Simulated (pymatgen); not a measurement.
# Diffraction lines of Ce₂O₃

Ce₂O₃ in the trigonal space group P3̄m1; a = 3.871 Å and c = 5.896 Å (computed by DFT). This is a computed pattern, not a measured one: kinematic neutron intensities for neutrons of 1.225 Å from 5° to 60°, with B factors of 0.4 to 0.6 Å², nuclear scattering alone. Lines under 1 % of the strongest are left out.

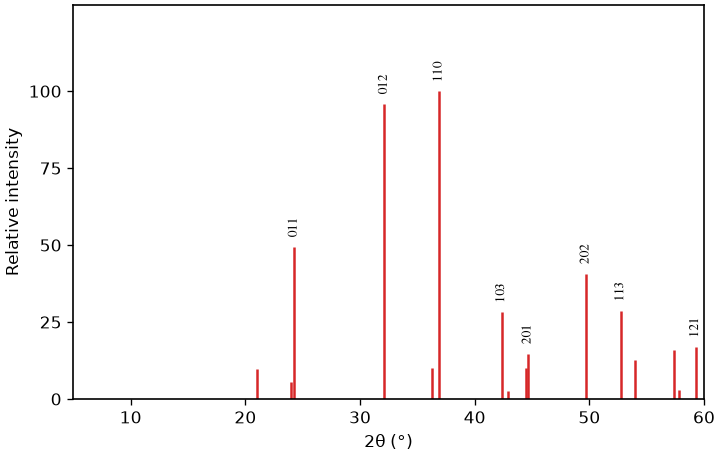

The highest line, (110), stands at 2θ = 36.90° (d = 1.935 Å). The next strongest, (012) at 32.12°, reaches 96 % of it. The lines (002) and (003) are orders of reflection by the same planes, stacked along the long c axis. Six lines reach a fifth of the strongest: (011), (012), (110), (103), (202) and (113).

The nine strongest lines:

| 2θ (°) | d (Å) | hkl | planes | relative intensity |
| --- | --- | --- | --- | --- |
| 24.27 | 2.914 | 011 | 12 | 49 |
| 32.12 | 2.214 | 012 | 12 | 96 |
| 36.90 | 1.935 | 110 | 6 | 100 |
| 42.36 | 1.695 | 103 | 12 | 28 |
| 44.65 | 1.612 | 201 | 12 | 15 |
| 49.71 | 1.457 | 202 | 12 | 41 |
| 52.74 | 1.379 | 113 | 12 | 29 |
| 57.41 | 1.275 | 023 | 12 | 16 |
| 59.27 | 1.239 | 121 | 24 | 17 |

Cost of the run (pymatgen, neutron powder pattern, Ce2O3): 1.4 s of wall time on 1 thread of Arm Neoverse V1, shared host.
